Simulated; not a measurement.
**WC: energy landscapes**

This session takes WC and sets out to compute the harmonic modes and freeze in mode 4 at growing amplitude.

Program: an electronic-structure code. Level of theory: DFT PBEsol, scalar-relativistic, plane waves, PAW. These are calculated values, not measurements.

6 further runs of the same task are left out: 6 set aside as unsound or not needed. Runs told in other sessions of the task aren't counted.

### Step 1. The starting structure

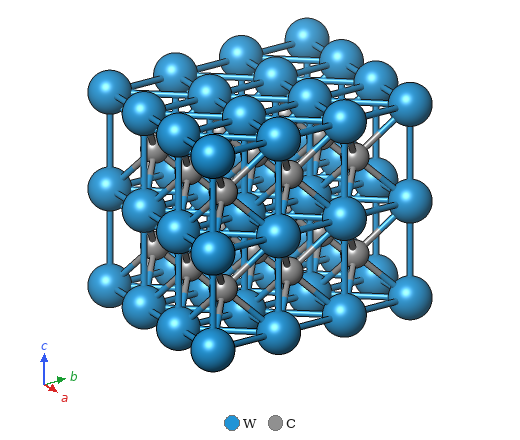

Start, viewed slightly off an axis; tungsten blue, carbon grey. 3×3×2 cells are drawn. Atoms on the faces are drawn again on the opposite ones.

As a file:

```cif
data_structure
_symmetry_space_group_name_H-M 'P 1'
_symmetry_Int_Tables_number 1
_cell_length_a 2.8984
_cell_length_b 2.8984
_cell_length_c 2.8276
_cell_angle_alpha 90.000
_cell_angle_beta 90.000
_cell_angle_gamma 120.000
_cell_volume 20.57
loop_
_atom_site_label
_atom_site_type_symbol
_atom_site_fract_x
_atom_site_fract_y
_atom_site_fract_z
_atom_site_occupancy
W1 W 0.00000 0.00000 0.00000 1
C1 C 0.66667 0.33333 0.50000 1
```

This cell was relaxed beforehand with the same method: volume 10.29 Å³/atom, gap on the mesh none (metal).

### Step 2. Zero of energy

Reference values: F = -10503.7314 eV; pressure 0.05 GPa; largest force 0.000 eV/Å; gap on the mesh none (metal). It was computed beforehand with the settings of the runs below.

### Step 3. Zone-centre phonons by finite displacements

Contents of input.yaml:

```yaml
crystal:
  lattice:
    - [2.898413667, 0.0, 0.0]
    - [-1.4492068335, 2.5100998663, 0.0]
    - [0.0, 0.0, 2.8276119036]
  atoms:
    - { symbol: W, position: [0.0, 0.0, 0.0] }
    - { symbol: C, position: [0.6666666667, 0.3333333333, 0.5] }
basis:
  ecutwfc: 420
kpoints:
  mp_grid: { grid: [24, 24, 22] }
hamiltonian:
  xc: pbesol
scf:
  occupations: { method: gaussian, width: 0.15 }
output:
  eigenvalues: true
phonons:
  method: fd
  supercell: [1, 1, 1]
  amplitude: 0.02
  eigenvectors: true
  dielectric: false
```

On the command line:

```console
> dft run input.yaml --threads 2 --pin off --max-ram 5120MiB --backend cpu --events-out ev --progress --plain --runs-dir out
```

Output, shortened:

```text
Warning: RAYON_NUM_THREADS=2 ignored (pool sized by the plan → 2); use --threads N
[...]
Pseudopotentials: kind: paw
Pseudopotential: W, paw, valence charge 14, recommended cutoff 420 eV (normal), W.paw
Pseudopotential: C, paw, valence charge 4, recommended cutoff 420 eV (normal), C.paw
Functional definition: PBEsol
[...]
Crystal: 2 atoms, lattice volume = 20.572 Å³
Basis set: ecut = 420 eV, 405 PW (Γ), exchange–correlation on 40×40×40 points (8 copies of the dense FFT grid, shifted against one another)
Bands: 13, of which v1, the nominal top of the filled ones, is band 9 counted from 1 (8 counted from 0)
Symmetry: 12 space group operations
k-points: 732 of 12672 (time reversal used)
[...]
  k-point 0: bands = ["-53.2185", "-17.2359", "-17.1272", "-17.1272", "6.1546", "16.2627", "17.2671", "17.2671", "20.7623", "23.9055", "23.9055", "26.3338", "26.3338"]
[...]
--- Phonons: 4 displaced members + reference (amplitude 0.02 Å, Σ member SCF iterations 24) ---
  symmetry images taken by strict's conditions (phonons.symmetry_images: auto; settled by no image being taken that strict refuses)
  ASR residual: 5.576e-5 → 0.000e0 eV/Å²; symmetrization residual: 2.392e-4 eV/Å²
  largest component of a force at the reference: 5.9e-16 eV/Å
  ASR residual per site (eV/Å²): 4.27e-5 5.58e-5
  Γ frequencies (cm⁻¹): 0.00 0.00 0.00 591.15 621.91 621.91
  density of states and harmonic sums: on the 24×24×22 q-mesh, interpolated from the force constants of a 1×1×1 supercell (no non-analytic term)
  largest difference from the sums on the solved wave vectors: F 4.33e-1 eV, S 6.91e-4 and C_V 2.58e-4 eV/K
[...]
```

Wall time 1.9 min (2 threads of Intel Xeon Platinum 8259CL at 2.50GHz (Skylake/Cascade Lake), shared host); peak memory 1.5 GiB.

The modes, lowest first (cm⁻¹, without the LO–TO term): 1: 0, 2: 0, 3: 0, 4: 591, 5: 622, 6: 622. Three modes near zero are the rigid translations.

### Step 4. Setting up a frozen normal mode

Mode 4 of the phonon run on this cell, counted from the lowest, is frozen in: each atom moves by x times its row below, so x is the largest displacement.

```
atom     ux     uy      uz
  W1  0.000  0.000  -0.065
  C2  0.000  0.000   1.000
```

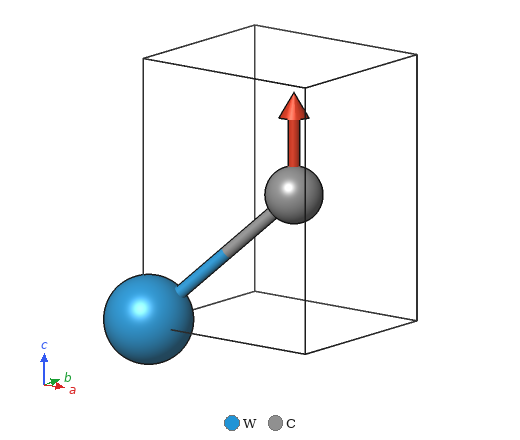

The mode's pattern as arrows, enlarged. Each atom of the cell is drawn once.

### Step 5. Point x = -0.300 Å

Contents of input.yaml:

```yaml
crystal:
  lattice:
    - [2.898413667, 0.0, 0.0]
    - [-1.4492068335, 2.5100998663, 0.0]
    - [0.0, 0.0, 2.8276119036]
  atoms:
    - { symbol: W, position: [0.0, 0.0, 0.0069317136] }
    - { symbol: C, position: [0.6666666667, 0.3333333333, 0.3939034032] }
basis:
  ecutwfc: 420
kpoints:
  mp_grid: { grid: [24, 24, 22] }
hamiltonian:
  xc: pbesol
scf:
  occupations: { method: gaussian, width: 0.15 }
output:
  forces: true
  stress: true
  eigenvalues: true
```

On the command line:

```console
> dft run input.yaml --threads 2 --pin off --max-ram 5120MiB --backend cpu --events-out ev --progress --plain --runs-dir out
```

Output, shortened:

```text
Warning: RAYON_NUM_THREADS=2 ignored (pool sized by the plan → 2); use --threads N
[...]
Pseudopotentials: kind: paw
Pseudopotential: W, paw, valence charge 14, recommended cutoff 420 eV (normal), W.paw
Pseudopotential: C, paw, valence charge 4, recommended cutoff 420 eV (normal), C.paw
Functional definition: PBEsol
[...]
Crystal: 2 atoms, lattice volume = 20.572 Å³
[...]
  atom   1  W     -0.00000000    -0.00000000    -5.33168510
  atom   2  C      0.00000000    -0.00000000     5.33161300
[...]
--- Stress (GPa, compression-positive) ---
       23.010951       0.000000       0.000000
        0.000000      23.010951       0.000000
        0.000000       0.000000      23.082322
  P = ⅓ Tr σ = 23.0347 GPa (230.347 kbar)
--- Band table (eV; the first three rows and the last of 1212) ---
  k-point 0: bands = ["-53.0691", "-17.1141", "-17.0575", "-17.0575", "6.1883", "15.3010", "16.6191", "16.6191", "22.4213", "23.5029", "23.5029", "27.0198", "27.6316"]
[...]
```

It took 15 s on 2 threads of Intel Xeon Platinum 8259CL at 2.50GHz (Skylake/Cascade Lake), shared host; peak memory 0.73 GiB.

### Step 6. A run with other settings

input.yaml, as its differences from that of step 5:

```diff
@@ -15,6 +15,7 @@
 scf:
-  occupations: { method: gaussian, width: 0.15 }
+  occupations: { method: methfessel_paxton, width: 2.0 }
+  max_iter: 50
 output:
   forces: true
+  eigenvalues: true
   stress: true
-  eigenvalues: true
```

On the command line:

```console
> dft run input.yaml --threads 2 --pin off --max-ram 5120MiB --backend cpu --events-out ev --progress --plain --runs-dir out
```

Output, shortened:

```text
Warning: RAYON_NUM_THREADS=2 ignored (pool sized by the plan → 2); use --threads N
band count auto-derived: 15 (N_el = 18.0; filled up to band 9; 13 by the electrons, moments and atoms)
[...]
Pseudopotentials: kind: paw
Pseudopotential: W, paw, valence charge 14, recommended cutoff 420 eV (normal), W.paw
Pseudopotential: C, paw, valence charge 4, recommended cutoff 420 eV (normal), C.paw
Functional definition: PBEsol
[...]
Crystal: 2 atoms, lattice volume = 20.572 Å³
[...]
  atom   2  C      0.00000000    -0.00000000     5.12490945
[...]
--- Stress (GPa, compression-positive) ---
       22.312099       0.000000       0.000000
        0.000000      22.312099       0.000000
        0.000000       0.000000      18.960349
  P = ⅓ Tr σ = 21.1948 GPa (211.948 kbar)
--- Band table (eV; the first three rows and the last of 1212) ---
  k-point 0: bands = ["-53.0575", "-17.1021", "-17.0472", "-17.0472", "6.1985", "15.3075", "16.6280", "16.6280", "22.4276", "23.5151", "23.5151", "27.0159", "27.6420", "27.6420", "32.8633"]
[...]
```

It took 17 s on 2 threads of Intel Xeon Platinum 8259CL at 2.50GHz (Skylake/Cascade Lake), shared host; peak memory 0.76 GiB.

### Step 7. A look at that input

The run converged and reported no error. That alone doesn't make the input a sound one.

The suspect setting: scf.occupations.method is methfessel_paxton; scf.occupations.width is 2.0. Occupations are smeared over electronvolts, wider than many features of the bands.

To undo it: set scf.occupations.method to gaussian and scf.occupations.width to 0.15.

```
    run     ending         energy change  pressure (GPa)  gap (eV)  force (eV/Å)  cycles  time
 step 5  converged                     0            23.0      0.00          5.33       6  15 s
altered  converged  +28.4 meV/atom (σ→0)            21.2      0.00          5.12       6  17 s
```

Changing the smearing moves the energy by +28.4 meV/atom (σ→0 values), and the pressure goes from 23.0 to 21.2 GPa and the largest force goes from 5.33 to 5.12 eV/Å.

### Step 8. At x = 0.225 Å

input.yaml, as its differences from that of step 5:

```diff
@@ -6,4 +6,4 @@
   atoms:
-    - { symbol: W, position: [0.0, 0.0, 0.0069317136] }
-    - { symbol: C, position: [0.6666666667, 0.3333333333, 0.3939034032] }
+    - { symbol: W, position: [0.0, 0.0, -0.0051987852] }
+    - { symbol: C, position: [0.6666666667, 0.3333333333, 0.5795724476] }
 basis:
@@ -20 +20,5 @@
   eigenvalues: true
+  write_density: true
+  write_potential: true
+  elf: true
+  volumetric_format: npy
```

On the command line:

```console
> dft run input.yaml --threads 2 --pin off --max-ram 5120MiB --backend cpu --events-out ev --progress --plain --runs-dir out
```

Output, shortened:

```text
Warning: RAYON_NUM_THREADS=2 ignored (pool sized by the plan → 2); use --threads N
[...]
Pseudopotentials: kind: paw
Pseudopotential: W, paw, valence charge 14, recommended cutoff 420 eV (normal), W.paw
Pseudopotential: C, paw, valence charge 4, recommended cutoff 420 eV (normal), C.paw
Functional definition: PBEsol
[...]
Crystal: 2 atoms, lattice volume = 20.572 Å³
[...]
  atom   1  W      0.00000000    -0.00000000     3.84416117
  atom   2  C     -0.00000000    -0.00000000    -3.84408834
[...]
--- Stress (GPa, compression-positive) ---
       12.296151       0.000000      -0.000000
        0.000000      12.296151       0.000000
       -0.000000       0.000000      14.717298
  P = ⅓ Tr σ = 13.1032 GPa (131.032 kbar)
--- Band table (eV; the first three rows and the last of 1212) ---
  k-point 0: bands = ["-53.1219", "-17.1554", "-17.0772", "-17.0772", "6.1769", "15.6538", "16.8979", "16.8979", "21.7657", "23.6308", "23.6308", "27.0539", "27.1238"]
[...]
```

Run time: 21 s. Hardware: 2 threads of Intel Xeon Platinum 8259CL at 2.50GHz (Skylake/Cascade Lake), shared host; peak memory 0.72 GiB.

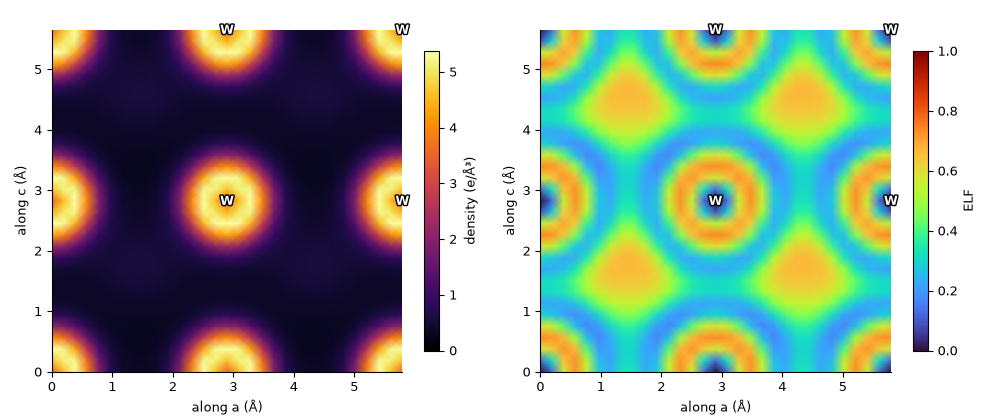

Density (left) and ELF (right) in a lattice plane of the grid's cell (edges 2.90 and 2.83 Å, at 0.000 of the third edge), which holds W. Only atoms in the plane are labelled. Both are smooth fields of the valence electrons: close to the nuclei they are not physical.

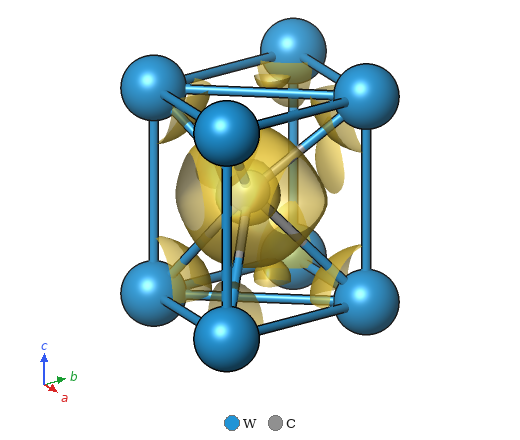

Surface of ELF = 0.57, drawn in one cell.

Maxima of ELF outside the ion cores: 0.81 beside C, off the lines to its neighbours, 0.7 Å from C; 0.63 between the atoms, 1.7 Å from W.

### Step 9. x = -0.150 Å

Contents of input.yaml:

```yaml
crystal:
  lattice:
    - [2.898413667, 0.0, 0.0]
    - [-1.4492068335, 2.5100998663, 0.0]
    - [0.0, 0.0, 2.8276119036]
  atoms:
    - { symbol: W, position: [0.0, 0.0, 0.0034658568] }
    - { symbol: C, position: [0.6666666667, 0.3333333333, 0.4469517016] }
basis:
  ecutwfc: 420
kpoints:
  mp_grid: { grid: [24, 24, 22] }
hamiltonian:
  xc: pbesol
scf:
  occupations: { method: gaussian, width: 0.15 }
output:
  forces: true
  stress: true
  eigenvalues: true
```

On the command line:

```console
> dft run input.yaml --threads 2 --pin off --max-ram 5120MiB --backend cpu --events-out ev --progress --plain --runs-dir out
```

Output, shortened:

```text
[...]
SCF converged after 6 iterations
Free energy (F): -10503.542478 eV
[...]
E sigma→0 (E₀):  -10503.540857 eV
Entropy (-TS):   -0.003243 eV (-1.621 meV/atom)
Fermi energy:    20.677033 eV
[...]
--- Forces (eV/Å), atoms counted from 1 ---
  atom   1  W     -0.00000000    -0.00000000    -2.42273547
  atom   2  C      0.00000000    -0.00000000     2.42266553
[...]
--- Stress (GPa, compression-positive) ---
        5.144013       0.000000      -0.000000
        0.000000       5.144013       0.000000
       -0.000000       0.000000       7.280524
  P = ⅓ Tr σ = 5.8562 GPa (58.562 kbar)
--- Band table (eV; the first three rows and the last of 1212) ---
  k-point 0: bands = ["-53.1694", "-17.1925", "-17.1005", "-17.1005", "6.1661", "15.9643", "17.1021", "17.1021", "21.2376", "23.7622", "23.7622", "26.7127", "26.7127"]
[...]
```

Run time: 14 s. Hardware: 2 threads of Intel Xeon Platinum 8259CL at 2.50GHz (Skylake/Cascade Lake), shared host; peak memory 0.73 GiB.

### Step 10. At x = 0.075 Å

input.yaml, as its differences from that of step 9:

```diff
@@ -6,4 +6,4 @@
   atoms:
-    - { symbol: W, position: [0.0, 0.0, 0.0034658568] }
-    - { symbol: C, position: [0.6666666667, 0.3333333333, 0.4469517016] }
+    - { symbol: W, position: [0.0, 0.0, -0.0017329284] }
+    - { symbol: C, position: [0.6666666667, 0.3333333333, 0.5265241492] }
 basis:
@@ -20 +20,5 @@
   eigenvalues: true
+  write_density: true
+  write_potential: true
+  elf: true
+  volumetric_format: npy
```

On the command line:

```console
> dft run input.yaml --threads 2 --pin off --max-ram 5120MiB --backend cpu --events-out ev --progress --plain --runs-dir out
```

Output, shortened:

```text
Warning: RAYON_NUM_THREADS=2 ignored (pool sized by the plan → 2); use --threads N
[...]
Pseudopotentials: kind: paw
Pseudopotential: W, paw, valence charge 14, recommended cutoff 420 eV (normal), W.paw
Pseudopotential: C, paw, valence charge 4, recommended cutoff 420 eV (normal), C.paw
Functional definition: PBEsol
[...]
Crystal: 2 atoms, lattice volume = 20.572 Å³
[...]
  atom   1  W      0.00000000    -0.00000000     1.16730914
  atom   2  C     -0.00000000    -0.00000000    -1.16720977
[...]
--- Stress (GPa, compression-positive) ---
        1.347976       0.000000      -0.000000
        0.000000       1.347976       0.000000
       -0.000000       0.000000       1.800411
  P = ⅓ Tr σ = 1.4988 GPa (14.988 kbar)
--- Band table (eV; the first three rows and the last of 1212) ---
  k-point 0: bands = ["-53.2051", "-17.2236", "-17.1197", "-17.1197", "6.1577", "16.1828", "17.2257", "17.2257", "20.8865", "23.8653", "23.8653", "26.4341", "26.4341"]
[...]
```

Run time: 20 s. Hardware: 2 threads of Intel Xeon Platinum 8259CL at 2.50GHz (Skylake/Cascade Lake), shared host; peak memory 0.71 GiB.

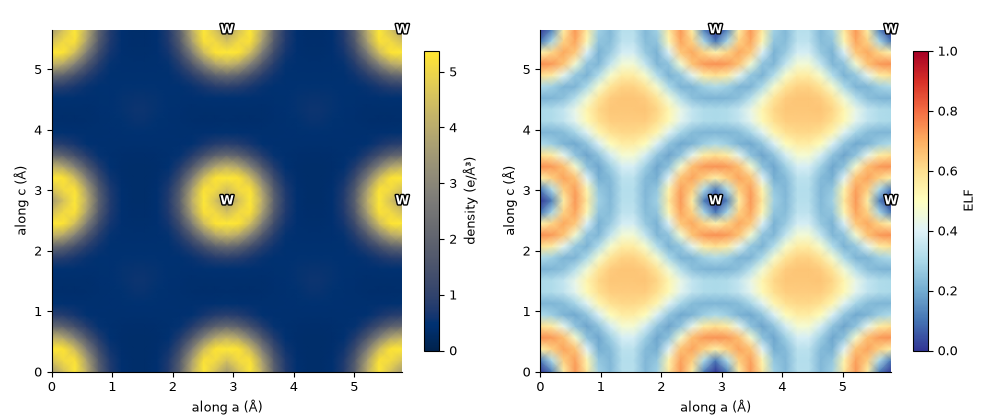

Density (left) and ELF (right) in a lattice plane of the grid's cell (edges 2.90 and 2.83 Å, at 0.000 of the third edge), which holds W. Only atoms in the plane are labelled. Both are smooth fields of the valence electrons: close to the nuclei they are not physical.

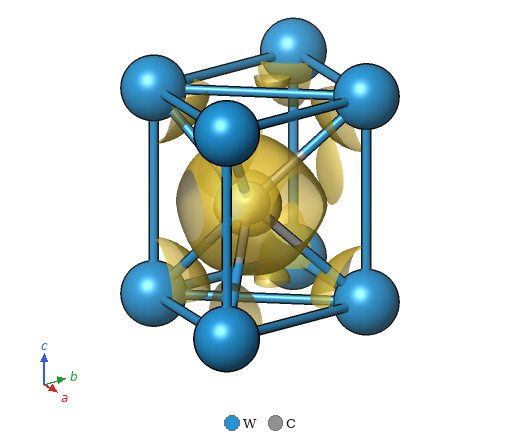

Surface of ELF = 0.59, drawn in one cell.

The highest ELF values outside the cores: 0.81 on the C–W line, 0.7 Å from C; 0.65 between the atoms, 1.7 Å from W.

### Step 11. A run with other settings

input.yaml, as its differences from that of step 10:

```diff
@@ -15,10 +15,7 @@
 scf:
-  occupations: { method: gaussian, width: 0.15 }
+  occupations: { method: fixed }
+  max_iter: 75
 output:
   forces: true
+  eigenvalues: true
   stress: true
-  eigenvalues: true
-  write_density: true
-  write_potential: true
-  elf: true
-  volumetric_format: npy
```

On the command line:

```console
> dft run input.yaml --threads 2 --pin off --max-ram 5120MiB --backend cpu --events-out ev --progress --plain --runs-dir out
```

Output, shortened:

```text
Warning: RAYON_NUM_THREADS=2 ignored (pool sized by the plan → 2); use --threads N
[...]
Pseudopotentials: kind: paw
Pseudopotential: W, paw, valence charge 14, recommended cutoff 420 eV (normal), W.paw
Pseudopotential: C, paw, valence charge 4, recommended cutoff 420 eV (normal), C.paw
Functional definition: PBEsol
[...]
Crystal: 2 atoms, lattice volume = 20.572 Å³
Basis set: ecut = 420 eV, 405 PW (Γ), exchange–correlation on 40×40×40 points (8 copies of the dense FFT grid, shifted against one another)
[...]
WARN: a fill by count may have filled part of one level: at k-index 9 the highest filled band, 20.180135 eV, and the lowest empty band, 20.180135 eV, stand 3.553e-15 eV apart, within the solve's uncertainty, 3.162e-4 eV. If they are one level, whatever splits it, however little, can move [...]
Free energy (F): -10503.667688 eV
[...]
E sigma→0 (E₀):  -10503.667688 eV
Fermi energy:    21.445248 eV
[...]
--- Forces (eV/Å), atoms counted from 1 ---
  atom   1  W      0.00000000    -0.00000000     1.13983173
  atom   2  C     -0.00000000    -0.00000000    -1.13985028
[...]
--- Stress (GPa, compression-positive) ---
        1.149439       0.000000      -0.000000
        0.000000       1.149439       0.000000
       -0.000000       0.000000       3.597124
  P = ⅓ Tr σ = 1.9653 GPa (19.653 kbar)
--- Band table (eV; the first three rows and the last of 1212) ---
  k-point 0: bands = ["-53.2311", "-17.2361", "-17.1490", "-17.1490", "6.1638", "16.1768", "17.2200", "17.2200", "20.8969", "23.8523", "23.8523", "26.4340", "26.4340"]
[...]
```

Wall time 19 s (2 threads of Intel Xeon Platinum 8259CL at 2.50GHz (Skylake/Cascade Lake), shared host); peak memory 0.72 GiB.

### Step 12. A look at that input

The program finished normally, with warnings (band overlap at count, metallic iterate, unresolved pair at count). Its log warns: «a fill by count may have filled part of one level: at k-index 9 the highest filled band, 20.180135 eV, and the lowest empty band, 20.180135 eV, stand 3.553e-15 eV apart ...»

In the input, scf.occupations.method is fixed; scf.occupations.width is missing. The risk: fixed occupations where they can't hold. It still converged here, which does not make the setting sound.

To undo it: set scf.occupations.method to gaussian and scf.occupations.width to 0.15.

```
    run     ending        energy change  pressure (GPa)  gap (eV)  force (eV/Å)  cycles  time
step 10  converged                    0             1.5      0.00          1.17       6  20 s
altered  converged  +7.8 meV/atom (σ→0)             2.0      0.00          1.14       6  19 s
```

Changing the smearing moves the energy by +7.8 meV/atom (σ→0 values), and the pressure goes from 1.5 to 2.0 GPa and the largest force goes from 1.17 to 1.14 eV/Å.

### Step 13. At x = 0.263 Å

Contents of input.yaml:

```yaml
crystal:
  lattice:
    - [2.898413667, 0.0, 0.0]
    - [-1.4492068335, 2.5100998663, 0.0]
    - [0.0, 0.0, 2.8276119036]
  atoms:
    - { symbol: W, position: [0.0, 0.0, -0.0060652494] }
    - { symbol: C, position: [0.6666666667, 0.3333333333, 0.5928345222] }
basis:
  ecutwfc: 420
kpoints:
  mp_grid: { grid: [24, 24, 22] }
hamiltonian:
  xc: pbesol
scf:
  occupations: { method: gaussian, width: 0.15 }
output:
  forces: true
  stress: true
  eigenvalues: true
```

On the command line:

```console
> dft run input.yaml --threads 2 --pin off --max-ram 5120MiB --backend cpu --events-out ev --progress --plain --runs-dir out
```

Output, shortened:

```text
[...]
SCF converged after 6 iterations
Free energy (F): -10503.124576 eV
[...]
E sigma→0 (E₀):  -10503.122824 eV
Entropy (-TS):   -0.003502 eV (-1.751 meV/atom)
Fermi energy:    20.833462 eV
[...]
--- Forces (eV/Å), atoms counted from 1 ---
  atom   1  W      0.00000000    -0.00000000     4.58551529
  atom   2  C     -0.00000000    -0.00000000    -4.58544170
[...]
--- Stress (GPa, compression-positive) ---
       17.203886       0.000000       0.000000
        0.000000      17.203886       0.000000
        0.000000       0.000000      18.823039
  P = ⅓ Tr σ = 17.7436 GPa (177.436 kbar)
--- Band table (eV; the first three rows and the last of 1212) ---
  k-point 0: bands = ["-53.0958", "-17.1351", "-17.0666", "-17.0666", "6.1828", "15.4800", "16.7672", "16.7672", "22.0804", "23.5650", "23.5650", "27.0385", "27.3674"]
[...]
```

Run time: 17 s. Hardware: 2 threads of Intel Xeon Platinum 8259CL at 2.50GHz (Skylake/Cascade Lake), shared host; peak memory 0.73 GiB.

### Step 14. Point x = 0.188 Å

input.yaml, as its differences from that of step 13:

```diff
@@ -6,4 +6,4 @@
   atoms:
-    - { symbol: W, position: [0.0, 0.0, -0.0060652494] }
-    - { symbol: C, position: [0.6666666667, 0.3333333333, 0.5928345222] }
+    - { symbol: W, position: [0.0, 0.0, -0.004332321] }
+    - { symbol: C, position: [0.6666666667, 0.3333333333, 0.566310373] }
 basis:
```

On the command line:

```console
> dft run input.yaml --threads 2 --pin off --max-ram 5120MiB --backend cpu --events-out ev --progress --plain --runs-dir out
```

Output, shortened:

```text
[...]
SCF converged after 6 iterations
Free energy (F): -10503.431940 eV
[...]
E sigma→0 (E₀):  -10503.430289 eV
Entropy (-TS):   -0.003301 eV (-1.651 meV/atom)
Fermi energy:    20.724131 eV
[...]
--- Forces (eV/Å), atoms counted from 1 ---
  atom   1  W      0.00000000    -0.00000000     3.11869989
  atom   2  C     -0.00000000    -0.00000000    -3.11863227
[...]
--- Stress (GPa, compression-positive) ---
        8.278746       0.000000      -0.000000
        0.000000       8.278746       0.000000
       -0.000000       0.000000      10.836581
  P = ⅓ Tr σ = 9.1314 GPa (91.314 kbar)
--- Band table (eV; the first three rows and the last of 1212) ---
  k-point 0: bands = ["-53.1467", "-17.1746", "-17.0888", "-17.0888", "6.1713", "15.8172", "17.0098", "17.0098", "21.4828", "23.6977", "23.6977", "26.9042", "26.9042"]
[...]
```

Run time: 18 s. Hardware: 2 threads of Intel Xeon Platinum 8259CL at 2.50GHz (Skylake/Cascade Lake), shared host; peak memory 0.73 GiB.

[end of part 1 of 2]
